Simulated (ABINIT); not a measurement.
# SiC (F-43m): G0W0 in ABINIT against the wavefunction cutoff in GW

How does the gap of SiC (F-43m) converge in the wavefunction cutoff in GW?

Method: PBE and many-body steps on it, plane waves, in ABINIT 10.8.3.

## 1. Set-up

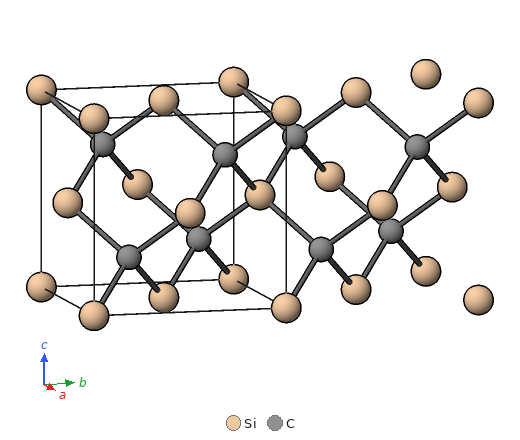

The cell as given, slightly off an axis (silicon light orange, carbon grey). 1×2×1 cells are drawn. This picture shows the conventional cell, with its axes. Bonds to atoms that aren't drawn are left out. Some periodic images of atoms are drawn too.

As a file:

```cif
data_structure
_symmetry_space_group_name_H-M 'P 1'
_symmetry_Int_Tables_number 1
_cell_length_a 3.0816
_cell_length_b 3.0816
_cell_length_c 3.0816
_cell_angle_alpha 60.000
_cell_angle_beta 60.000
_cell_angle_gamma 60.000
_cell_volume 20.69
loop_
_atom_site_label
_atom_site_type_symbol
_atom_site_fract_x
_atom_site_fract_y
_atom_site_fract_z
_atom_site_occupancy
Si1 Si 0.00000 0.00000 0.00000 1
C2 C 0.25000 0.25000 0.25000 1
```

The cell and positions come from the Crystallography Open Database and are kept as given unless a step says otherwise.

## 2. Screening, 6×6×6 mesh, 19 bands, screening to 130.6 eV

This step: ABINIT 10.8.3; RPA screening on PBE, plane waves, norm-conserving pseudopotentials.

The RPA dielectric matrix is built and inverted for each q.

The input, run.abi:

```
acell 3*1.0 Angstrom
rprim 
  -0.000000000000 2.179000000000 2.179000000000
  2.179000000000 -0.000000000000 2.179000000000
  2.179000000000 2.179000000000 -0.000000000000
ntypat 2
znucl 14 6
natom 2
typat 1 2
xred 
  0.000000000000 0.000000000000 0.000000000000
  0.250000000000 0.250000000000 0.250000000000
pp_dirpath "pseudos"
pseudos "Si.upf, C.upf"
ecut 37
ngkpt 6 6 6
nshiftk 1
shiftk 0 0 0
kptopt 1
chksymbreak 0
istwfk *1
occopt 1
irdwfk 1
optdriver 3
nband 19
ecuteps 4.8
inclvkb 2
awtr 1
symchi 1
ecutwfn 11.1
indata_prefix "in"
outdata_prefix "out"
tmpdata_prefix "tmp"
```

Started as:

```console
> OMP_NUM_THREADS=1 mpirun -n 4 abinit run.abi > log
```

The log of the run:

```text
.Version 10.8.3 of ABINIT. v10.8.2 released Aug 2026.

 Symmetries : space group F-4 3 m (#216); Bravais cF (face-center cubic)
[... echo of the input left out ...]
== DATASET  1 ==================================================================
-   mpi_nproc: 4, omp_nthreads: 1 (-1 if OMP is not activated)

--- !DatasetInfo
iteration_state: {dtset: 1, }
dimensions: {natom: 2, nkpt: 16, mband: 19, nsppol: 1, nspinor: 1, nspden: 1, mpw: 262, }
cutoff_energies: {ecut:  11.1, pawecutdg:  -1.0, }
electrons: {nelect:   8.00000000E+00, charge:   0.00000000E+00, occopt:   1.00000000E+00, tsmear:   1.00000000E-02, }

 SCREENING: Calculation of the susceptibility and dielectric matrices

 Based on a program developped by R.W. Godby, V. Olevano, G. Onida, and L. Reining.
 Incorporated in ABINIT by V. Olevano, G.-M. Rignanese, and M. Torrent.
.Using double precision arithmetic ; gwpc =  8

[... cell and pseudopotentials left out ...]
--------------------------------------------------------------------------------

 ==== K-mesh for the wavefunctions ====
 Number of points in the irreducible wedge :    16
[... list of points left out ...]
 Together with 24 symmetry operations and time-reversal symmetry
 yields   216 points in the full Brillouin Zone.

 ==== Q-mesh for the screening function ====
 Number of points in the irreducible wedge :    16
[... list of points left out ...]
 Together with 24 symmetry operations and time-reversal symmetry
 yields   216 points in the full Brillouin Zone.

 setmesh: FFT mesh size selected  =    15x   15x   15
          total number of points  =         3375

 vcoul_init : cutoff-mode = AUXILIARY_FUNCTION
 q-points for optical limit:   1
     1)      0.000010    0.000020    0.000030

- screening: taking advantage of time-reversal symmetry
- Maximum band index for partially occupied states nbvw = 4
- Remaining bands to be divided among processors   nbcw = 15
- Number of bands treated by each node ~3

 Number of electrons calculated from density =    7.9868; Expected =    8.0000
 average of density, n =  0.057197
 r_s =    1.6101
 omega_plasma =   23.0697 [eV]

 calculating chi0 at frequencies [eV] :
  1    0.000000E+00    0.000000E+00
  2    0.000000E+00    2.306973E+01

--------------------------------------------------------------------------------
  q-point number  1        q = ( 0.000000, 0.000000, 0.000000) [r.l.u.]
--------------------------------------------------------------------------------
[... chi0 elements left out ...]
 For q-point:  0.000010 0.000020 0.000030
  dielectric constant =   7.1552
  dielectric constant without local fields =   7.8126

  Average fulfillment of the sum rule on Im[epsilon] for q-point    1 :     39.55  [%]
[... wings left out ...]
  q-point number  2        q = ( 0.166667, 0.000000, 0.000000) [r.l.u.]
--------------------------------------------------------------------------------
[... chi0 elements left out ...]
  Average fulfillment of the sum rule on Im[epsilon] for q-point    2 :     80.11  [%]

 [... 14 further q-points ...]
```

Wall time 2.4 s (4 MPI ranks of Arm Neoverse V2, shared host); peak memory 0.07 GiB.

This step gave:

```
ε∞ with local fields, on this mesh, along the program's q direction : 7.155
the same without local fields                                       : 7.813
plasma frequency                                                    : 23.07 eV
plane waves in the screening matrix                                 : 65
```

Local fields lower ε∞ by 8 %.

## 3. 11.1 Ha

This step: G0W0 on PBE, plane waves, norm-conserving pseudopotentials.

run.abi, as its differences from that of step 2:

```diff
@@ -23,8 +23,17 @@
 irdwfk 1
-optdriver 3
+optdriver 4
 nband 19
+gwcalctyp 0
+ecutsigx 11.1
+symsigma 1
+nkptgw 2
+kptgw 
+  0.0000000000 0.0000000000 0.0000000000
+  0.5000000000 0.5000000000 0.0000000000
+bdgw 
+  2 8
+  3 6
 ecuteps 4.8
-inclvkb 2
-awtr 1
-symchi 1
+irdscr 1
+ppmodel 1
 ecutwfn 11.1
```

The log of the run:

```text
.Version 10.8.3 of ABINIT. v10.8.2 released Aug 2026.

 Symmetries : space group F-4 3 m (#216); Bravais cF (face-center cubic)
[... echo of the input left out ...]
== DATASET  1 ==================================================================
-   mpi_nproc: 4, omp_nthreads: 1 (-1 if OMP is not activated)

--- !DatasetInfo
iteration_state: {dtset: 1, }
dimensions: {natom: 2, nkpt: 16, mband: 19, nsppol: 1, nspinor: 1, nspden: 1, mpw: 262, }
cutoff_energies: {ecut:  11.1, pawecutdg:  -1.0, }
electrons: {nelect:   8.00000000E+00, charge:   0.00000000E+00, occopt:   1.00000000E+00, tsmear:   1.00000000E-02, }

 SIGMA: Calculation of the GW corrections

 Based on a program developped by R.W. Godby, V. Olevano, G. Onida, and L. Reining.
 Incorporated in ABINIT by V. Olevano, G.-M. Rignanese, and M. Torrent.
.Using double precision arithmetic ; gwpc =  8

[... cell and pseudopotentials left out ...]
--------------------------------------------------------------------------------

 ==== K-mesh for the wavefunctions ====
 Number of points in the irreducible wedge :    16
[... list of points left out ...]
 Together with 24 symmetry operations and time-reversal symmetry
 yields   216 points in the full Brillouin Zone.

 ==== Q-mesh for screening function ====
 Number of points in the irreducible wedge :    16
[... list of points left out ...]
 Together with 24 symmetry operations and time-reversal symmetry
 yields   216 points in the full Brillouin Zone.

 vcoul_init : cutoff-mode = AUXILIARY_FUNCTION
 q-points for optical limit:   1
     1)      0.000010    0.000020    0.000030
 setmesh: FFT mesh size selected  =    18x   18x   18
          total number of points  =         5832

 Number of electrons calculated from density =    7.9868; Expected =    8.0000
 average of density, n =  0.057197
 r_s =    1.6101
 omega_plasma =   23.0697 [eV]

 === KS Band Gaps ===
  >>>> For spin  1
   Minimum direct gap =   4.5530 [eV], located at k-point      :   0.5000  0.5000  0.0000
   Fundamental gap    =   1.3613 [eV], Top of valence bands at :   0.0000  0.0000  0.0000
                                       Bottom of conduction at :   0.5000  0.5000  0.0000
 SIGMA fundamental parameters:
 PLASMON POLE MODEL  1
 number of plane-waves for SigmaX                  259
 number of plane-waves for SigmaC and W             65
 number of plane-waves for wavefunctions           259
 number of bands                                    19
 number of independent spin polarizations            1
 number of spinorial components                      1
 number of k-points in IBZ                          16
 number of q-points in IBZ                          16
 number of symmetry operations                      24
 number of k-points in BZ                          216
 number of q-points in BZ                          216
 number of frequencies for dSigma/dE                 9
 frequency step for dSigma/dE [eV]                0.25
 number of omega for Sigma on real axis              0
 max omega for Sigma on real axis  [eV]           0.00
 zcut for avoiding poles [eV]                     0.10

 EPSILON^-1 parameters (SCR file):
 dimension of the eps^-1 matrix on file             65
 dimension of the eps^-1 matrix used                65
 number of plane-waves for wavefunctions           259
 number of bands                                    19
 number of q-points in IBZ                          16
 number of frequencies                               2
 number of real frequencies                          1
 number of imag frequencies                          1

 matrix elements of self-energy operator (all in [eV])

 Perturbative Calculation

--- !SelfEnergy_ee
iteration_state: {dtset: 1, }
kpoint     : [   0.000,    0.000,    0.000, ]
spin       : 1
KS_gap     :    6.223
QP_gap     :    7.021
Delta_QP_KS:    0.798
data: !SigmaeeData |
     Band     E0 <VxcDFT>   SigX SigC(E0)      Z dSigC/dE  Sig(E)    E-E0       E
        2   6.835 -14.886 -17.474   2.805   0.800  -0.249 -14.712   0.174   7.009
        3   6.835 -14.886 -17.474   2.805   0.800  -0.249 -14.712   0.174   7.009
        4   6.835 -14.886 -17.474   2.805   0.800  -0.249 -14.712   0.174   7.009
        5  13.058 -13.120  -7.489  -4.409   0.796  -0.256 -12.148   0.972  14.031
        6  14.146 -11.323  -5.825  -4.314   0.811  -0.233 -10.363   0.960  15.106
        7  14.146 -11.323  -5.825  -4.314   0.811  -0.233 -10.363   0.960  15.106
        8  14.146 -11.323  -5.825  -4.314   0.811  -0.233 -10.363   0.960  15.106

--- !SelfEnergy_ee
iteration_state: {dtset: 1, }
kpoint     : [   0.500,    0.500,    0.000, ]
spin       : 1
KS_gap     :    4.553
QP_gap     :    5.494
Delta_QP_KS:    0.941
data: !SigmaeeData |
     Band     E0 <VxcDFT>   SigX SigC(E0)      Z dSigC/dE  Sig(E)    E-E0       E
        3   3.643 -13.543 -17.373   3.454   0.788  -0.270 -13.839  -0.295   3.348
        4   3.643 -13.543 -17.373   3.454   0.788  -0.270 -13.839  -0.295   3.348
        5   8.196 -10.483  -6.362  -3.338   0.824  -0.213  -9.837   0.645   8.842
        6  11.168 -10.759  -5.956  -3.725   0.828  -0.208  -9.866   0.893  12.061

== END DATASET(S) ==============================================================
================================================================================

 -outvars: echo values of variables after computation  --------
           etotal      0.0000000000E+00
            nband          19
             nkpt          16
          spgroup         216
 [... the other variables as echoed above ...]

 Calculation completed.
```

Run time: 1.7 s. Hardware: 4 MPI ranks; peak memory 0.07 GiB; 6.7 s of CPU time.

Numbers from this step:

| Item | Value |
| --- | --- |
| G0W0 gap on the points computed | 1.833 eV |
| starting gap on the mesh | 1.361 eV |
| k of the valence top | 0, 0, 0 |
| k of the conduction bottom | 0.5, 0.5, 0 |
| Z at the valence top | 0.8 |
| Z at the conduction bottom | 0.824 |
| least direct G0W0 gap on the computed points | 5.494 eV |

## 4. Screening, 6×6×6 mesh, 19 bands, screening to 130.6 eV

This step: RPA screening on PBE, plane waves, norm-conserving pseudopotentials.

run.abi, as its differences from that of step 3:

```diff
@@ -23,18 +23,9 @@
 irdwfk 1
-optdriver 4
+optdriver 3
 nband 19
-gwcalctyp 0
-ecutsigx 11.1
-symsigma 1
-nkptgw 2
-kptgw 
-  0.0000000000 0.0000000000 0.0000000000
-  0.5000000000 0.5000000000 0.0000000000
-bdgw 
-  2 8
-  3 6
 ecuteps 4.8
-irdscr 1
-ppmodel 1
-ecutwfn 11.1
+inclvkb 2
+awtr 1
+symchi 1
+ecutwfn 18.5
 indata_prefix "in"
```

The log of the run:

```text
.Version 10.8.3 of ABINIT. v10.8.2 released Aug 2026.

 Symmetries : space group F-4 3 m (#216); Bravais cF (face-center cubic)
[... echo of the input left out ...]
== DATASET  1 ==================================================================
-   mpi_nproc: 4, omp_nthreads: 1 (-1 if OMP is not activated)

--- !DatasetInfo
iteration_state: {dtset: 1, }
dimensions: {natom: 2, nkpt: 16, mband: 19, nsppol: 1, nspinor: 1, nspden: 1, mpw: 544, }
cutoff_energies: {ecut:  18.5, pawecutdg:  -1.0, }
electrons: {nelect:   8.00000000E+00, charge:   0.00000000E+00, occopt:   1.00000000E+00, tsmear:   1.00000000E-02, }

 SCREENING: Calculation of the susceptibility and dielectric matrices

 Based on a program developped by R.W. Godby, V. Olevano, G. Onida, and L. Reining.
 Incorporated in ABINIT by V. Olevano, G.-M. Rignanese, and M. Torrent.
.Using double precision arithmetic ; gwpc =  8

[... cell and pseudopotentials left out ...]
--------------------------------------------------------------------------------

 ==== K-mesh for the wavefunctions ====
 Number of points in the irreducible wedge :    16
[... list of points left out ...]
 Together with 24 symmetry operations and time-reversal symmetry
 yields   216 points in the full Brillouin Zone.

 ==== Q-mesh for the screening function ====
 Number of points in the irreducible wedge :    16
[... list of points left out ...]
 Together with 24 symmetry operations and time-reversal symmetry
 yields   216 points in the full Brillouin Zone.

 setmesh: FFT mesh size selected  =    18x   18x   18
          total number of points  =         5832

 vcoul_init : cutoff-mode = AUXILIARY_FUNCTION
 q-points for optical limit:   1
     1)      0.000010    0.000020    0.000030

- screening: taking advantage of time-reversal symmetry
- Maximum band index for partially occupied states nbvw = 4
- Remaining bands to be divided among processors   nbcw = 15
- Number of bands treated by each node ~3

 Number of electrons calculated from density =    7.9983; Expected =    8.0000
 average of density, n =  0.057280
 r_s =    1.6093
 omega_plasma =   23.0864 [eV]

 calculating chi0 at frequencies [eV] :
  1    0.000000E+00    0.000000E+00
  2    0.000000E+00    2.308641E+01

--------------------------------------------------------------------------------
  q-point number  1        q = ( 0.000000, 0.000000, 0.000000) [r.l.u.]
--------------------------------------------------------------------------------
[... chi0 elements left out ...]
 For q-point:  0.000010 0.000020 0.000030
  dielectric constant =   7.0913
  dielectric constant without local fields =   7.7450

  Average fulfillment of the sum rule on Im[epsilon] for q-point    1 :     39.70  [%]
[... wings left out ...]
  q-point number  2        q = ( 0.166667, 0.000000, 0.000000) [r.l.u.]
--------------------------------------------------------------------------------
[... chi0 elements left out ...]
  Average fulfillment of the sum rule on Im[epsilon] for q-point    2 :     80.23  [%]

 [... 14 further q-points ...]
```

Wall time 3.5 s (4 MPI ranks); peak memory 0.29 GiB.

Numbers from this step:

- ε∞ with local fields, on this mesh, along the program's q direction: 7.091
- the same without local fields: 7.745
- plasma frequency: 23.09 eV
- plane waves in the screening matrix: 65

## 5. 18.5 Ha

The self-energy is evaluated for the states that the input lists, and the levels follow from it, in one-shot runs by the linearised quasiparticle equation.

This step: G0W0 on PBE, plane waves, norm-conserving pseudopotentials.

run.abi, as its differences from that of step 4:

```diff
@@ -23,8 +23,17 @@
 irdwfk 1
-optdriver 3
+optdriver 4
 nband 19
+gwcalctyp 0
+ecutsigx 18.5
+symsigma 1
+nkptgw 2
+kptgw 
+  0.0000000000 0.0000000000 0.0000000000
+  0.5000000000 0.5000000000 0.0000000000
+bdgw 
+  2 8
+  3 6
 ecuteps 4.8
-inclvkb 2
-awtr 1
-symchi 1
+irdscr 1
+ppmodel 1
 ecutwfn 18.5
```

The log of the run:

```text
.Version 10.8.3 of ABINIT. v10.8.2 released Aug 2026.

 Symmetries : space group F-4 3 m (#216); Bravais cF (face-center cubic)
[... echo of the input left out ...]
== DATASET  1 ==================================================================
-   mpi_nproc: 4, omp_nthreads: 1 (-1 if OMP is not activated)

--- !DatasetInfo
iteration_state: {dtset: 1, }
dimensions: {natom: 2, nkpt: 16, mband: 19, nsppol: 1, nspinor: 1, nspden: 1, mpw: 544, }
cutoff_energies: {ecut:  18.5, pawecutdg:  -1.0, }
electrons: {nelect:   8.00000000E+00, charge:   0.00000000E+00, occopt:   1.00000000E+00, tsmear:   1.00000000E-02, }

 SIGMA: Calculation of the GW corrections

 Based on a program developped by R.W. Godby, V. Olevano, G. Onida, and L. Reining.
 Incorporated in ABINIT by V. Olevano, G.-M. Rignanese, and M. Torrent.
.Using double precision arithmetic ; gwpc =  8

[... cell and pseudopotentials left out ...]
--------------------------------------------------------------------------------

 ==== K-mesh for the wavefunctions ====
 Number of points in the irreducible wedge :    16
[... list of points left out ...]
 Together with 24 symmetry operations and time-reversal symmetry
 yields   216 points in the full Brillouin Zone.

 ==== Q-mesh for screening function ====
 Number of points in the irreducible wedge :    16
[... list of points left out ...]
 Together with 24 symmetry operations and time-reversal symmetry
 yields   216 points in the full Brillouin Zone.

 vcoul_init : cutoff-mode = AUXILIARY_FUNCTION
 q-points for optical limit:   1
     1)      0.000010    0.000020    0.000030
 setmesh: FFT mesh size selected  =    24x   24x   24
          total number of points  =        13824

 Number of electrons calculated from density =    7.9983; Expected =    8.0000
[...]
number of omega for Sigma on real axis              0
 max omega for Sigma on real axis  [eV]           0.00
 zcut for avoiding poles [eV]                     0.10

 EPSILON^-1 parameters (SCR file):
 dimension of the eps^-1 matrix on file             65
 dimension of the eps^-1 matrix used                65
 number of plane-waves for wavefunctions           531
 number of bands                                    19
 number of q-points in IBZ                          16
 number of frequencies                               2
 number of real frequencies                          1
 number of imag frequencies                          1

 matrix elements of self-energy operator (all in [eV])

 Perturbative Calculation

--- !SelfEnergy_ee
iteration_state: {dtset: 1, }
kpoint     : [   0.000,    0.000,    0.000, ]
spin       : 1
KS_gap     :    6.223
QP_gap     :    7.080
Delta_QP_KS:    0.857
data: !SigmaeeData |
     Band     E0 <VxcDFT>   SigX SigC(E0)      Z dSigC/dE  Sig(E)    E-E0       E
        2   6.835 -14.934 -17.567   2.800   0.799  -0.252 -14.801   0.134   6.969
        3   6.835 -14.934 -17.567   2.800   0.799  -0.252 -14.801   0.134   6.969
        4   6.835 -14.934 -17.567   2.800   0.799  -0.252 -14.801   0.134   6.969
[...]
--- !SelfEnergy_ee
iteration_state: {dtset: 1, }
kpoint     : [   0.500,    0.500,    0.000, ]
spin       : 1
KS_gap     :    4.553
QP_gap     :    5.525
Delta_QP_KS:    0.972
data: !SigmaeeData |
     Band     E0 <VxcDFT>   SigX SigC(E0)      Z dSigC/dE  Sig(E)    E-E0       E
[...]
5   8.196 -10.502  -6.371  -3.338   0.824  -0.213  -9.849   0.654   8.850
        6  11.168 -10.770  -5.960  -3.727   0.828  -0.208  -9.874   0.896  12.065

== END DATASET(S) ==============================================================
================================================================================

 -outvars: echo values of variables after computation  --------
           etotal      0.0000000000E+00
            nband          19
             nkpt          16
          spgroup         216
 [... the other variables as echoed above ...]

 Calculation completed.
```

The job ended after 1.9 s (4 MPI ranks; peak memory 0.08 GiB; 7.2 s of CPU time).

Numbers from this step:

* G0W0 gap on the points computed: 1.881 eV
* starting gap on the mesh: 1.361 eV
* k of the valence top: 0, 0, 0
* k of the conduction bottom: 0.5, 0.5, 0
* Z at the valence top: 0.799
* Z at the conduction bottom: 0.824
* least direct G0W0 gap on the computed points: 5.525 eV

The gap on the mesh goes from 1.36 eV to 1.88 eV, a correction of +0.52 eV.

(Part 1 of 2 ends here.)

[Paths, hosts, dates, memory and timing lines, banners, echoed tables and standing remarks are left out of the program output.]

[Logs are printed without paths, hosts, clocks, repeated set-up lines and the standing remarks that a program may print on its own settings, such as how far it seeks lower states.]

[Runs of the session that timed out or met a known fault of the program may be left out.]

[Hosts, paths, dates, database ids (printed as entryN), source tags and the programs' standing remarks are cut or masked in the printed files.]

[G0W0 gaps are taken among the corrected bands and points alone; a level outside them can change the order at an edge.]

[Where the unnamed code stands beside ABINIT at settings called matched, ABINIT's density can come from a denser mesh and the files from another edition; pairs whose starting gaps differed by over 0.03 eV were left out, so agreement reads better than it is.]
